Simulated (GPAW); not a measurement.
**How the form of the self-energy moves the gap of BeSe (F-43m)**

Wanted: the gap of BeSe (F-43m) under several approximations, with cost.

Method: LDA and many-body steps on it, plane waves, in GPAW 26.7.0.

The database entry behind the starting cell differs from later determinations by our own check (about 1.3 % short), so it need not match the best structure at ambient conditions.

## (1) The structure

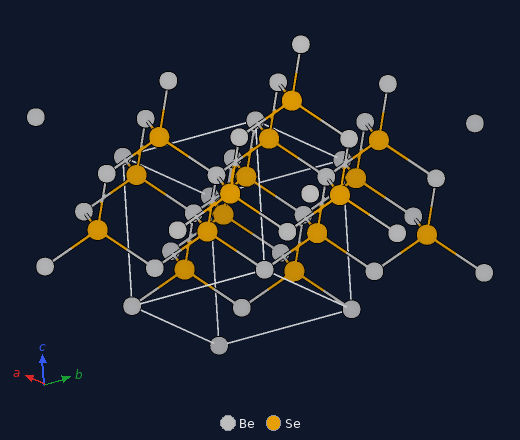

Start, viewed from a free direction; beryllium light grey, selenium orange. 2×2×1 cells are drawn. This picture shows the conventional cell, with its axes. Bonds to atoms that aren't drawn are left out. Some periodic images of atoms are drawn too.

Coordinates:

```xyz
2
Lattice="0.0000 2.5350 2.5350 2.5350 0.0000 2.5350 2.5350 2.5350 0.0000" Properties=species:S:1:pos:R:3 pbc="T T T"
Be    0.0000    0.0000    0.0000
Se    1.2675    1.2675    1.2675
```

The cell and positions come from the Crystallography Open Database and are kept as given unless a step says otherwise.

## (2) Empty states on the mesh, 6×6×6 mesh, 83 bands

This step: GPAW 26.7.0; DFT, LDA, plane waves, PAW.

The sums over transitions need many empty states on a uniform mesh; this step solves for them.

File run.py:

```python
import json
import numpy as np
from gpaw.mpi import world
from gpaw import GPAW

calc = GPAW('gs.gpw').fixed_density(kpts={'size': (6, 6, 6), 'gamma': True},
    parallel={'domain': 1, 'band': 1},
    txt='nscf.txt')
calc.diagonalize_full_hamiltonian(nbands=83)
calc.write('full.gpw', mode='all')
res = {}
kpts = calc.get_ibz_k_points()
res['kpts'] = kpts
res['eigenvalues'] = [calc.get_eigenvalues(kpt=k) for k in range(len(kpts))]
res['n_electrons'] = calc.get_number_of_electrons()

if world.rank == 0:
    with open('result.json', 'w') as f:
        json.dump(res, f, default=lambda x: x.tolist())
```

Launch:

```sh
> mpirun -n 4 gpaw python run.py
```

Numbers of over 12 decimals in the logs are rounded to 6 here.

What it wrote:

```text
Diagonalizing LCAO Hamiltonian
Converting LCAO to pw mode
convergence criteria:
- Maximum integral of absolute [eigenst]ate change: 4e-08 eV^2 / valence electron
maximum number of iterations: 100

SCF iterations
|iter     |     time |      energy | eigst |  dens |
|iter:   1|  |             | +1.10 |       |
|iter:   2|  |             | -0.51 |       |
|iter:   3|  |             | -2.46 |       |
|iter:   4|  |             | -4.08 |       |
|iter:   5|  |             | -5.47 |       |
|iter:   6|  |             | -6.80 |       |
|iter:   7|  |             | -7.52c|       |
SCF steps: 7
  __  _  _
 | _ |_)|_||  |
 |__||  | ||/\| - 26.7.0

Input parameters:
  mode=PW(ecut=600.0),
  convergence={'density': 1e-06, 'bands': -3},
  gpts=array([21, 21, 21]),
  kpts=MonkhorstPack(size=(6, 6, 6), gamma=True),
  maxiter=100,
  nbands=11,
  occupations=Occupations(name='fermi-dirac', width=0.001, fixmagmom=False),
  parallel={'domain': 1, 'band': 1},
  xc=XC(name='LDA')
Matrix size: 1082x1082
# Writing to full.gpw (mode='all')
  [... matrices ...]

timing:  # [seconds]
  Total: 3.702  # ━━━━━━━━━━━━━━━━━━━━━━━━━━━━━━━━━━━━━━━━━━━━━━━━━━━━━━━━━━━
```

It took 6.8 s on 4 MPI ranks of Intel Xeon Platinum 8488C (Sapphire Rapids), shared host; peak memory 1.1 GiB; 26 s of CPU time.

Numbers from this step:

- gap: 2.383 eV
- k of the valence top: 0, 0, 0
- k of the conduction bottom: 0.5, 0.5, 0
- least direct gap: 4.491 eV
- k points computed: 16
- lowest point of the top converged band, above the valence top: 92.2003 eV

On this mesh the gap is 2.383 eV.

## (3) G0W0, Godby-Needs plasmon pole

G0W0 replaces the xc potential by the self-energy, built once from these orbitals. Only a window of levels is corrected, while the sums run over the empty bands that the input names.

This step: G0W0 with a vertex from the rALDA kernel on LDA, plane waves, PAW.

File run.py:

```python
import json
import numpy as np
from gpaw.mpi import world
from gpaw.response.g0w0 import G0W0

gw = G0W0('full.gpw',
    filename='gw',
    kpts=[0, 12],
    bands=(2, 6),
    ecut=100,
    nbands=73,
    integrate_gamma='WS',
    ppa=True,
    xc='rALDA',
    fxc_mode=None,
    fxc_modes=['GWP', 'GWS', 'GWG'],
    do_GW_too=True)
gw.calculate()
res = {mode: {k: v for k, v in r.items() if k != 'sigma_eskwn'}
       for mode, r in gw.all_results.items()}

if world.rank == 0:
    with open('result.json', 'w') as f:
        json.dump(res, f, default=lambda x: x.tolist())
```

Launch:

```sh
> mpirun -n 4 gpaw python run.py
```

What it wrote:

```text
Using integrator: PointIntegrator
FrequencyGridDescriptor(from 0.000+0.000j to 0.000+27.211j eV, 2 points)
Nonperiodic BCs:  [False False False]
Using integrator: PointIntegrator
FrequencyGridDescriptor(from 0.000+0.000j to 0.000+27.211j eV, 2 points)
Nonperiodic BCs:  [False False False]
  ___  _ _ _
 |   || | | |
 | | || | | |
 |__ ||_____|
 |___|

BZ k-points: Symmetries present (total): 24

  [... matrices ...]
216 k-points: 6 x 6 x 6 Monkhorst-Pack grid + [1/12,1/12,1/12]
16 k-points in the irreducible part of the Brillouin zone
       k-points in crystal coordinates                weights
   0:     0.00000000    0.00000000    0.00000000          1/216
   1:     0.16666667    0.16666667    0.00000000          6/216
   2:     0.16666667    0.16666667    0.16666667          8/216
   3:     0.33333333    0.16666667    0.16666667         12/216
   4:     0.33333333    0.33333333   -0.33333333         12/216
   5:     0.33333333    0.33333333    0.00000000          6/216
   6:     0.33333333    0.33333333    0.16666667         24/216
   7:     0.33333333    0.33333333    0.33333333          8/216
   8:     0.50000000    0.33333333   -0.33333333         24/216
   9:     0.50000000    0.33333333   -0.16666667         12/216
          ...
  15:     0.50000000    0.50000000    0.50000000          4/216

Distributing spins, k-points and bands (1 x 2 x 4) over 4 processes
Number of blocks: 1

Quasi particle states:
k-points (IBZ indices): [0, 12]
Band range: (2, 6)
  [... matrices ...]
Computational parameters:
Plane wave cut-off: 100 eV
Number of bands: 73
Coulomb cutoff: None
Broadening: 0.1 eV

fxc modes: GW, GWG, GWP, GWS
Kernel: rALDA
Using Godby-Needs plasmon-pole approximation:
  Fitting energy: i*E0, E0 = 1.000 Hartree
Summing all q:

Calculating screened Coulomb potential
No Coulomb truncation
FrequencyGridDescriptor(from 0.000+0.000j to 0.000+27.211j eV, 2 points)
Removing empty qpoint cache files...

Calculating chi0 body with:
    Ground state adapter containing:
    Number of spins: 1
    Number of kpoints: 216
    Number of irreducible kpoints: 16
    Number of completely occupied states: 4
    Number of partially occupied states: 4
    Occupied states memory: 0.565247 M / cpu

    Linear response parametrization:
    q_c: [1.3877787807814457e-17, 1.3877787807814457e-17, 1.3877787807814457e-17]
    Number of frequency points: 2
    Planewave cutoff: 100.0
    Number of bands: 73
    Number of planewaves: 65
    Broadening (eta): 1e-06
    comm.size: 4
    kncomm.size: 4
    blockcomm.size: 1

    Memory estimate of potentially large arrays:
        chi0_wGG: 0.128937 M / cpu
Integrating chi0 body.

Symmetries of q_c:
    Direct symmetries (Uq -> q): 24
    Indirect symmetries (TUq -> q): 24
In total 48 allowed symmetries.

  [... matrices ...]
16 groups of equivalent kpoints. 92.592593% reduction.

Integral kind: response function
Integrating chi0 head and wings.

Symmetries of q_c:
    Direct symmetries (Uq -> q): 24
    Indirect symmetries (TUq -> q): 24
In total 48 allowed symmetries.

  [... matrices ...]
16 groups of equivalent kpoints. 92.592593% reduction.

Integral kind: response function wings
Calculating rALDA kernel at 100.0 eV cutoff
q point 0 complete
q point 1 complete
q point 2 complete
q point 3 complete
q point 4 complete
q point 5 complete
q point 6 complete
q point 7 complete
q point 8 complete
q point 9 complete
q point 10 complete
[... the further q-points ...]

Results:
f:      Occupation numbers
eps:     KS-eigenvalues [eV]
vxc:     KS vxc [eV]
exx:     Exact exchange [eV]
sigma:   Self-energies [eV]
dsigma:  Self-energy derivatives
Z:       Renormalization factors
qp:      QP-energies [eV]

k-point 0 (0): (0.000, 0.000, 0.000)                GWP
band       f     eps     vxc     exx   sigma  dsigma       Z      qp
                                                                  GWP
   2   1.000   5.153 -16.042 -18.077   1.459  -0.251   0.799   4.693
   3   1.000   5.153 -16.042 -18.077   1.459  -0.251   0.799   4.693
   4   0.000   9.644 -13.912  -8.624  -4.257  -0.239   0.807  10.476
   5   0.000  10.098 -11.500  -6.337  -4.337  -0.249   0.801  10.759
                                                                  GWS
   2   1.000   5.153 -16.042 -18.077   1.811  -0.218   0.821   4.969
   3   1.000   5.153 -16.042 -18.077   1.811  -0.218   0.821   4.969
[...]
GWG
[...]
GW
[...]
k-point 1 (12): (0.500, 0.500, 0.000)                GWP
band       f     eps     vxc     exx   sigma  dsigma       Z      qp
                                                                  GWP
[...]
GWS
[...]
GWG
[...]
GW
[...]
3   1.000   2.321 -14.018 -17.118   2.215  -0.261   0.793   1.618
   4   0.000   7.536 -10.130  -5.784  -3.665  -0.212   0.825   8.098
   5   0.000   9.291 -11.029  -6.467  -3.906  -0.223   0.818   9.827
```

Elapsed: 1.7 min, on 4 MPI ranks; peak memory 1.5 GiB; 7 min of CPU time.

Numbers from this step:

```yaml
gap_with_the_vertex_in_the_polarisability: 3.259 eV
gap_with_the_vertex_in_the_self_energy: 3.624 eV
gap_with_the_vertex_in_both: 3.515 eV
g0w0_gap_on_the_points_computed: 3.386 eV
least_direct_g0w0_gap_on_the_computed_points: 5.931 eV
z_at_the_valence_top: 0.8078
z_at_the_conduction_bottom: 0.8253
starting_gap_on_the_mesh: 2.383 eV
k_of_the_valence_top: 0, 0, 0
k_of_the_conduction_bottom: 0.5, 0.5, 0
```

The gap on the mesh goes from 2.38 eV to 3.39 eV, a correction of +1.00 eV.

## (4) G0W0 with rALDA vertex

run.py: that of step 3 with these lines changed.

```diff
@@ -9,4 +9,4 @@
     bands=(2, 6),
-    ecut=100,
-    nbands=73,
+    ecut=60,
+    nbands=34,
     integrate_gamma='WS',
@@ -14,5 +14,3 @@
     xc='rALDA',
-    fxc_mode=None,
-    fxc_modes=['GWP', 'GWS', 'GWG'],
-    do_GW_too=True)
+    fxc_mode='GWG')
 gw.calculate()
```

Launch:

```sh
> mpirun -n 4 gpaw python run.py
```

What it wrote:

```text
Using integrator: PointIntegrator
FrequencyGridDescriptor(from 0.000+0.000j to 0.000+27.211j eV, 2 points)
Nonperiodic BCs:  [False False False]
Using integrator: PointIntegrator
FrequencyGridDescriptor(from 0.000+0.000j to 0.000+27.211j eV, 2 points)
Nonperiodic BCs:  [False False False]
  ___  _ _ _
 |   || | | |
 | | || | | |
 |__ ||_____|
 |___|

BZ k-points: Symmetries present (total): 24

  [... matrices ...]
216 k-points: 6 x 6 x 6 Monkhorst-Pack grid + [1/12,1/12,1/12]
16 k-points in the irreducible part of the Brillouin zone
       k-points in crystal coordinates                weights
   0:     0.00000000    0.00000000    0.00000000          1/216
   1:     0.16666667    0.16666667    0.00000000          6/216
   2:     0.16666667    0.16666667    0.16666667          8/216
[...]
9:     0.50000000    0.33333333   -0.16666667         12/216
          ...
  15:     0.50000000    0.50000000    0.50000000          4/216

Distributing spins, k-points and bands (1 x 2 x 4) over 4 processes
Number of blocks: 1

Quasi particle states:
k-points (IBZ indices): [0, 12]
Band range: (2, 6)
  [... matrices ...]
Computational parameters:
Plane wave cut-off: 60 eV
Number of bands: 34
Coulomb cutoff: None
Broadening: 0.1 eV

fxc modes: GWG
Kernel: rALDA
Using Godby-Needs plasmon-pole approximation:
  Fitting energy: i*E0, E0 = 1.000 Hartree
Summing all q:

Calculating screened Coulomb potential
No Coulomb truncation
FrequencyGridDescriptor(from 0.000+0.000j to 0.000+27.211j eV, 2 points)
Removing empty qpoint cache files...

Calculating chi0 body with:
    Ground state adapter containing:
    Number of spins: 1
    Number of kpoints: 216
    Number of irreducible kpoints: 16
    Number of completely occupied states: 4
[...]
Linear response parametrization:
    q_c: [1.3877787807814457e-17, 1.3877787807814457e-17, 1.3877787807814457e-17]
    Number of frequency points: 2
    Planewave cutoff: 60.0
    Number of bands: 34
    Number of planewaves: 27
    Broadening (eta): 1e-06
    comm.size: 4
    kncomm.size: 4
    blockcomm.size: 1

    Memory estimate of potentially large arrays:
        chi0_wGG: 0.022247 M / cpu
Integrating chi0 body.

Symmetries of q_c:
    Direct symmetries (Uq -> q): 24
    Indirect symmetries (TUq -> q): 24
In total 48 allowed symmetries.

  [... matrices ...]
16 groups of equivalent kpoints. 92.592593% reduction.

Integral kind: response function
Integrating chi0 head and wings.

Symmetries of q_c:
    Direct symmetries (Uq -> q): 24
    Indirect symmetries (TUq -> q): 24
In total 48 allowed symmetries.

  [... matrices ...]
16 groups of equivalent kpoints. 92.592593% reduction.

Integral kind: response function wings
Calculating rALDA kernel at 60.0 eV cutoff
q point 0 complete
q point 1 complete
q point 2 complete
[...]
q point 9 complete
q point 10 complete
[... the further q-points ...]

Results:
f:      Occupation numbers
eps:     KS-eigenvalues [eV]
vxc:     KS vxc [eV]
exx:     Exact exchange [eV]
sigma:   Self-energies [eV]
dsigma:  Self-energy derivatives
Z:       Renormalization factors
qp:      QP-energies [eV]

k-point 0 (0): (0.000, 0.000, 0.000)                GWG
band       f     eps     vxc     exx   sigma  dsigma       Z      qp
                                                                  GWG
   2   1.000   5.153 -16.042 -18.077   2.021  -0.224   0.817   5.142
   3   1.000   5.153 -16.042 -18.077   2.021  -0.224   0.817   5.142
   4   0.000   9.644 -13.912  -8.624  -3.561  -0.209   0.827  11.073
[...]
k-point 1 (12): (0.500, 0.500, 0.000)                GWG
band       f     eps     vxc     exx   sigma  dsigma       Z      qp
                                                                  GWG
[...]
4   0.000   7.536 -10.130  -5.784  -3.145  -0.196   0.836   8.539
   5   0.000   9.291 -11.029  -6.467  -3.365  -0.208   0.828  10.281
```

The job ended after 31 s (4 MPI ranks; peak memory 1.1 GiB; 2.1 min of CPU time).

This step gave:

```yaml
quasiparticle_gap_on_the_points_computed: 3.398 eV
least_direct_quasiparticle_gap_on_the_computed_points: 5.931 eV
z_at_the_valence_top: 0.8172
z_at_the_conduction_bottom: 0.8360
starting_gap_on_the_mesh: 2.383 eV
k_of_the_valence_top: 0, 0, 0
k_of_the_conduction_bottom: 0.5, 0.5, 0
```

Against G0W0 in GPAW (6×6×6 mesh, 73 bands, screening to 100 eV, Godby-Needs plasmon pole), the gap moves by +0.012 eV.

## (5) The runs together

Times are wall times on 4 MPI ranks of Intel Xeon Platinum 8488C (Sapphire Rapids), shared host, good to a factor of about two.

```tsv
run	mesh	bands	screening cutoff (eV)	DFT gap (eV)	gap on the mesh (eV)	direct (eV)	time
G0W0, Godby-Needs plasmon pole	6×6×6	73	100	2.383	3.386	5.931	1.7 min
G0W0 with rALDA vertex	6×6×6	34	60	2.383	3.398	5.931	31 s
```

## (6) Results

- G0W0, Godby-Needs plasmon pole: 3.386 eV
- G0W0 with rALDA vertex: 3.398 eV
- known limits: not at the basis limit; no spin-orbit coupling

**Reading.** G0W0 with rALDA vertex: +0.012 eV against G0W0, Godby-Needs plasmon pole, at other bands or cutoff, so not like for like. With the rALDA kernel as a vertex the gap is 3.26 eV (in the polarisability), 3.62 eV (in the self-energy) and 3.52 eV (in both), against 3.39 eV without. Bands and cutoff are finite, so the gap is not at the basis limit. The miss can reach some tenths of an eV and take either sign; the mesh is an error of its own. These stock PAW sets were not made for GW; the filled d or f shell of Se lies in the frozen core, which bears on start and correction. In the G0W0 runs levels were corrected at 2 k points alone, so a gap called «on the mesh» is the least over those, and an edge elsewhere would be missed. The many-body steps are scalar-relativistic: spin-orbit coupling is not in them.

[Paths, hosts, dates, memory and timing lines, banners, echoed tables and standing remarks are left out of the program output.]

[Logs are printed without paths, hosts, clocks, repeated set-up lines and the standing remarks that a program may print on its own settings, such as how far it seeks lower states.]

[Runs of the session that timed out or met a known fault of the program may be left out.]

[Hosts, paths, dates, database ids (printed as entryN), source tags and the programs' standing remarks are cut or masked in the printed files.]
